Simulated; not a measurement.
**B₂Cl₂F₄: single points with varied inputs**

Aim: run B₂Cl₂F₄ under a spread of inputs, and see what each costs and gives.

Computed with an electronic-structure code, Gaussian basis. Level: the settings change from run to run.

### 1 The geometry

An earlier PBE0-D4 in a triple-zeta def2 set relaxation fixed the geometry.

SMILES `F[B-]1(F)[Cl+][B-](F)(F)[Cl+]1`, 8 atoms, charge 0, spin multiplicity 1.

Atoms are counted from 1 here; the program's logs count them from 0.

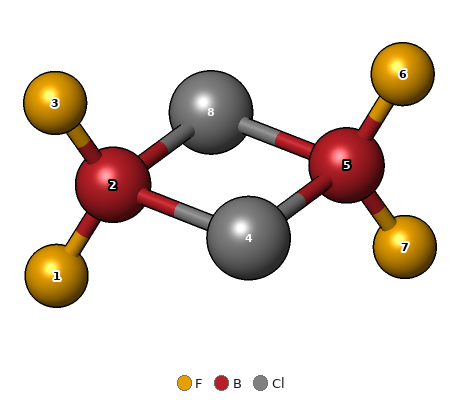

The structure; fluorine amber, boron red, chlorine grey; atoms are numbered from 1 in the order of the file.

As a file:

```xyz
8
B2Cl2F4
F     0.6003   -2.1891    0.4686
B     0.7857   -0.8915    0.6437
F     1.7426   -0.4661    1.4514
Cl    0.9308    0.0153   -1.1144
B    -0.7858    0.8915   -0.6437
F    -0.5965    2.1881   -0.4654
F    -1.7438    0.4709   -1.4524
Cl   -0.9332   -0.0190    1.1123
```

### 2 PBE-QIDH/x2c-TZVPPall

This run has finite nuclei.

in.yaml

```yaml
crystal:
  periodic: [false, false, false]
  atoms:
    - {symbol: F, position_ang: [0.600273, -2.189125, 0.468568]}
    - {symbol: B, position_ang: [0.785743, -0.891532, 0.643680]}
    - {symbol: F, position_ang: [1.742568, -0.466135, 1.451377]}
    - {symbol: Cl, position_ang: [0.930782, 0.015299, -1.114431]}
    - {symbol: B, position_ang: [-0.785776, 0.891503, -0.643675]}
    - {symbol: F, position_ang: [-0.596481, 2.188128, -0.465405]}
    - {symbol: F, position_ang: [-1.743849, 0.470896, -1.452374]}
    - {symbol: Cl, position_ang: [-0.933249, -0.019034, 1.112281]}
basis:
  gaussian: {orbitals: x2c-TZVPPall, nuclear_model: gaussian}
hamiltonian: {xc: {name: PBE-QIDH}}
```

Command:

```
$ dft run in.yaml --threads 4 --pin off --events-out ev --progress --plain --max-ram 11315MiB
```

Log:

```text
Functional definition: PBE-QIDH
  name "PBE-QIDH"
  cite "Brémond, Sancho-García, Pérez-Jiménez & Adamo, J. Chem. Phys. 141, 031101 (2014) doi:10.1063/1.4890314"
  cite "Perdew, Burke & Ernzerhof, Phys. Rev. Lett. 77, 3865 (1996) doi:10.1103/PhysRevLett.77.3865"
  parameter a = 3^(-1/3)
  parameter c = 1/3
  exchange = (1 - a)*pbe_x + a*exact_x
  correlation = (1 - c)*pbe_c + c*(mp2_os + mp2_ss)
1768 factors; integrals over basis functions are off by at most 1.2e-3 eV
mean field evaluation 1: about -37320.2080 eV, gradient 5.1e1 eV
mean field evaluation 2: about -37320.4255 eV, gradient 5.1e1 eV
mean field evaluation 4: about -37324.3846 eV, gradient 2.1e0 eV
mean field evaluation 8: about -37324.4103 eV, gradient 1.8e-1 eV
mean field evaluation 16: about -37324.4104 eV, gradient 1.8e-5 eV
mean field -37324.41037636 eV, -1371.6467819373 hartree, gradient 4.9e-6 eV, S^2 0.000000; 0 other end points of the search recorded, 0 dependent functions left out
16 core orbitals not correlated: weight in the atoms' cores, before any rotation towards them, 1.000 or more for the frozen orbitals, at most 0.000 for the correlated occupied ones
reference -37324.41038761 eV, -1371.6467823508 hartree; 24, 24 occupied and 230, 230 virtual orbitals, 1768 factors
second order -47.91558884 eV of doubles, -0.00000000 eV of singles
Total energy: -37340.38225056 eV, -1372.2337374879 hartree
Relativity: scalar
```

It took 9 s on 4 threads of Arm Neoverse V2, shared host; peak memory 0.84 GiB.

### 3 r2SCAN/6-31G

Options: D3(BJ) with three-body dispersion.

Changes to in.yaml since step 2:

```diff
@@ -12,3 +12,4 @@
 basis:
-  gaussian: {orbitals: x2c-TZVPPall, nuclear_model: gaussian}
-hamiltonian: {xc: {name: PBE-QIDH}}
+  gaussian: {orbitals: 6-31G}
+hamiltonian: {xc: {name: r2SCAN}, dispersion: d3bjatm}
+output: {forces: true}
```

Same command.

Log (excerpt; [...] marks lines left out):

```text
Functional definition: r2SCAN
  name "r2SCAN"
  cite "Furness, Kaplan, Ning, Perdew & Sun, J. Phys. Chem. Lett. 11, 8208 (2020) doi:10.1021/acs.jpclett.0c02405"
  cite "Furness, Kaplan, Ning, Perdew & Sun, J. Phys. Chem. Lett. 11, 9248 (2020) doi:10.1021/acs.jpclett.0c03077"
  parent r2scan
[...]
1102 factors; their error is unknown
[...]
mean field -37260.79615576 eV, -1369.3090024495 hartree, gradient 3.7e-5 eV, S^2 0.000000; 0 other end points of the search recorded, 0 dependent functions left out
[...]
reference -37260.79616194 eV, -1369.3090026765 hartree; 40, 40 occupied and 40, 40 virtual orbitals, 1102 factors
Total energy: -37260.85458855 eV, -1369.3111498148 hartree
Atom 0 at     0.600273    -2.189125     0.468568 Å, force    -0.315810    -1.897371    -0.293392 eV/Å
Atom 1 at     0.785743    -0.891532     0.643680 Å, force    -0.324607     0.366464    -0.266203 eV/Å
Atom 2 at     1.742568    -0.466135     1.451377 Å, force     1.392627     0.679541     1.176511 eV/Å
Atom 3 at     0.930782     0.015299    -1.114431 Å, force     0.893680     0.015501    -1.070256 eV/Å
Atom 4 at    -0.785776     0.891503    -0.643675 Å, force     0.323498    -0.368739     0.264523 eV/Å
Atom 5 at    -0.596481     2.188128    -0.465405 Å, force     0.321238     1.895644     0.298005 eV/Å
Atom 6 at    -1.743849     0.470896    -1.452374 Å, force    -1.394790    -0.672716    -1.178117 eV/Å
Atom 7 at    -0.933249    -0.019034     1.112281 Å, force    -0.895837    -0.018324     1.068931 eV/Å
Dipole moment:    -0.000448    -0.000611    -0.000310 e Å
```

Wall time 2.3 s (4 threads of Arm Neoverse V2, shared host).

Largest force 1.946 eV/Å, dipole 0.00 D.

### 4 revPBE/def2-SVP

Set apart from the defaults: charge +1, multiplicity 2, atoms shaken by 0.03 Å.

in.yaml

```yaml
crystal:
  periodic: [false, false, false]
  atoms:
    - {symbol: F, position_ang: [0.593129, -2.213752, 0.458078]}
    - {symbol: B, position_ang: [0.762744, -0.919448, 0.643773]}
    - {symbol: F, position_ang: [1.744042, -0.516013, 1.527002]}
    - {symbol: Cl, position_ang: [0.918348, -0.001712, -1.123286]}
    - {symbol: B, position_ang: [-0.803404, 0.805337, -0.642023]}
    - {symbol: F, position_ang: [-0.617647, 2.156421, -0.501037]}
    - {symbol: F, position_ang: [-1.700225, 0.386486, -1.421339]}
    - {symbol: Cl, position_ang: [-0.923582, -0.067055, 1.148238]}
basis:
  gaussian: {orbitals: def2-SVP}
total_charge: 1
magnetization: {spin_polarized: true, initial_magnetization: 1}
hamiltonian: {xc: {name: revPBE}}
output: {forces: true}
```

Launched as before.

Log (excerpt; [...] marks lines left out):

```text
Functional definition: revPBE
  name "revPBE"
  cite "Zhang & Yang, Phys. Rev. Lett. 80, 890 (1998) doi:10.1103/PhysRevLett.80.890"
  cite "Perdew, Burke & Ernzerhof, Phys. Rev. Lett. 77, 3865 (1996) doi:10.1103/PhysRevLett.77.3865"
[...]
1290 factors; their error is unknown
[...]
mean field -37235.35612324 eV, -1368.3740984981 hartree, gradient 1.5e-5 eV, S^2 0.751068; 8 other end points of the search recorded, 0 dependent functions left out
[...]
reference -37235.35616150 eV, -1368.3740999044 hartree; 40, 39 occupied and 80, 81 virtual orbitals, 1290 factors
Total energy: -37235.35616150 eV, -1368.3740999044 hartree
Atom 0 at     0.593129    -2.213752     0.458078 Å, force    -0.298750    -0.303442    -0.374670 eV/Å
Atom 1 at     0.762744    -0.919448     0.643773 Å, force     1.852463    -0.324662     1.716176 eV/Å
Atom 2 at     1.744042    -0.516013     1.527002 Å, force    -1.090736     0.068228    -1.180518 eV/Å
Atom 3 at     0.918348    -0.001712    -1.123286 Å, force     0.892401    -0.099603    -0.276509 eV/Å
Atom 4 at    -0.803404     0.805337    -0.642023 Å, force     1.273548     2.990295     0.956251 eV/Å
Atom 5 at    -0.617647     2.156421    -0.501037 Å, force     0.228533    -1.040571     0.366643 eV/Å
Atom 6 at    -1.700225     0.386486    -1.421339 Å, force    -2.381445    -1.438947    -1.801966 eV/Å
Atom 7 at    -0.923582    -0.067055     1.148238 Å, force    -0.476014     0.148702     0.594594 eV/Å
Dipole moment:    -0.054512    -0.025269    -0.044511 e Å
```

Run time: 8 s. Hardware: 4 threads of Arm Neoverse V2, shared host; peak memory 0.31 GiB.

Largest force 3.388 eV/Å, ⟨S²⟩ 0.751.

### 5 wB97X-V/cc-pVTZ

This run has atoms shaken by 0.03 Å.

in.yaml

```yaml
crystal:
  periodic: [false, false, false]
  atoms:
    - {symbol: F, position_ang: [0.609951, -2.202847, 0.478744]}
    - {symbol: B, position_ang: [0.777518, -0.915111, 0.657046]}
    - {symbol: F, position_ang: [1.776136, -0.453111, 1.463810]}
    - {symbol: Cl, position_ang: [0.911225, 0.020630, -1.126987]}
    - {symbol: B, position_ang: [-0.813821, 0.921919, -0.644145]}
    - {symbol: F, position_ang: [-0.667473, 2.214190, -0.468656]}
    - {symbol: F, position_ang: [-1.745096, 0.466032, -1.430600]}
    - {symbol: Cl, position_ang: [-0.910437, -0.023859, 1.128514]}
basis:
  gaussian: {orbitals: cc-pVTZ}
hamiltonian: {xc: {name: wB97X-V}}
output: {forces: true}
```

The command is unchanged.

Log (excerpt; [...] marks lines left out):

```text
Functional definition: wB97X-V
  name "wB97X-V"
  cite "Mardirossian & Head-Gordon, Phys. Chem. Chem. Phys. 16, 9904 (2014) doi:10.1039/C3CP54374A"
  cite "Becke, J. Chem. Phys. 107, 8554 (1997) doi:10.1063/1.475007"
  cite "Vydrov & Van Voorhis, J. Chem. Phys. 133, 244103 (2010) doi:10.1063/1.3521275"
[...]
      + integral(e_c_pw_opposite_spin*poly(b97_u_opposite, cos0, cos1)) + vv10(b, c)
1584 factors; their error is unknown
266 factors; integrals over basis functions are off by at most 1.4e-5 eV
[...]
mean field -37271.65734549 eV, -1369.7081438102 hartree, gradient 4.3e-5 eV, S^2 0.000000; 0 other end points of the search recorded, 0 dependent functions left out
[...]
reference -37271.65734365 eV, -1369.7081437424 hartree; 40, 40 occupied and 208, 208 virtual orbitals, 1584 factors
Total energy: -37271.65734365 eV, -1369.7081437424 hartree
Atom 0 at     0.609951    -2.202847     0.478744 Å, force    -0.036372    -0.483156    -0.036147 eV/Å
Atom 1 at     0.777518    -0.915111     0.657046 Å, force     1.018094     1.187785     0.646664 eV/Å
Atom 2 at     1.776136    -0.453111     1.463810 Å, force    -0.983916    -0.538655    -0.805838 eV/Å
Atom 3 at     0.911225     0.020630    -1.126987 Å, force     0.033603     0.064159     0.146028 eV/Å
Atom 4 at    -0.813821     0.921919    -0.644145 Å, force     0.775780    -0.354866     0.408294 eV/Å
Atom 5 at    -0.667473     2.214190    -0.468656 Å, force     0.202413     0.471675     0.159599 eV/Å
Atom 6 at    -1.745096     0.466032    -1.430600 Å, force    -0.905263    -0.381676    -0.647270 eV/Å
Atom 7 at    -0.910437    -0.023859     1.128514 Å, force    -0.104340     0.034735     0.128670 eV/Å
Dipole moment:    -0.079838     0.004491    -0.022911 e Å
```

Wall time 13 s (4 threads of Arm Neoverse V2, shared host); peak memory 1 GiB.

Largest force 1.693 eV/Å, dipole 0.40 D.

### 6 PBE-QIDH/def2-SVPD

Set apart from the defaults: density fitting with def2-universal-jkfit, finite nuclei, relativity set to none.

in.yaml

```yaml
crystal:
  periodic: [false, false, false]
  atoms:
    - {symbol: F, position_ang: [0.600273, -2.189125, 0.468568]}
    - {symbol: B, position_ang: [0.785743, -0.891532, 0.643680]}
    - {symbol: F, position_ang: [1.742568, -0.466135, 1.451377]}
    - {symbol: Cl, position_ang: [0.930782, 0.015299, -1.114431]}
    - {symbol: B, position_ang: [-0.785776, 0.891503, -0.643675]}
    - {symbol: F, position_ang: [-0.596481, 2.188128, -0.465405]}
    - {symbol: F, position_ang: [-1.743849, 0.470896, -1.452374]}
    - {symbol: Cl, position_ang: [-0.933249, -0.019034, 1.112281]}
basis:
  gaussian: {orbitals: def2-SVPD, fitting: {mean_field: def2-universal-jkfit}, nuclear_model: gaussian}
hamiltonian: {xc: {name: PBE-QIDH}, pseudopotentials: {relativity: none}}
output: {forces: true}
```

Launched as before.

Log (excerpt; [...] marks lines left out):

```text
Functional definition: PBE-QIDH
  name "PBE-QIDH"
  cite "Brémond, Sancho-García, Pérez-Jiménez & Adamo, J. Chem. Phys. 141, 031101 (2014) doi:10.1063/1.4890314"
  cite "Perdew, Burke & Ernzerhof, Phys. Rev. Lett. 77, 3865 (1996) doi:10.1103/PhysRevLett.77.3865"
[...]
714 factors; integrals over basis functions are off by at most 2.0e-1 eV
[...]
mean field -37214.98489589 eV, -1367.6254697012 hartree, gradient 3.7e-6 eV, S^2 0.000000; 0 other end points of the search recorded, 0 dependent functions left out
16 core orbitals not correlated: weight in the atoms' cores, before any rotation towards them, 1.000 or more for the frozen orbitals, at most 0.000 for the correlated occupied ones
reference -37214.98491431 eV, -1367.6254703780 hartree; 24, 24 occupied and 146, 146 virtual orbitals, 714 factors
second order -38.05310504 eV of doubles, -0.00000000 eV of singles
[...]
Total energy: -37227.66928265 eV, -1368.0916123170 hartree
Atom 0 at     0.600273    -2.189125     0.468568 Å, force    -0.021499    -0.029061    -0.018349 eV/Å
Atom 1 at     0.785743    -0.891532     0.643680 Å, force    -0.056164     0.063814    -0.046167 eV/Å
Atom 2 at     1.742568    -0.466135     1.451377 Å, force     0.018576     0.031584     0.016129 eV/Å
Atom 3 at     0.930782     0.015299    -1.114431 Å, force    -0.070956    -0.000769     0.085029 eV/Å
Atom 4 at    -0.785776     0.891503    -0.643675 Å, force     0.056602    -0.063828     0.045724 eV/Å
Atom 5 at    -0.596481     2.188128    -0.465405 Å, force     0.021326     0.028506     0.018340 eV/Å
Atom 6 at    -1.743849     0.470896    -1.452374 Å, force    -0.019091    -0.031797    -0.016414 eV/Å
Atom 7 at    -0.933249    -0.019034     1.112281 Å, force     0.071207     0.001551    -0.084293 eV/Å
Dipole moment:    -0.000529    -0.000732    -0.000380 e Å
```

Run time: 9.5 s. Hardware: 4 threads of Arm Neoverse V2, shared host; peak memory 0.54 GiB.

Largest force 0.111 eV/Å, dipole 0.00 D.

(Continued in part 2 of 2.)
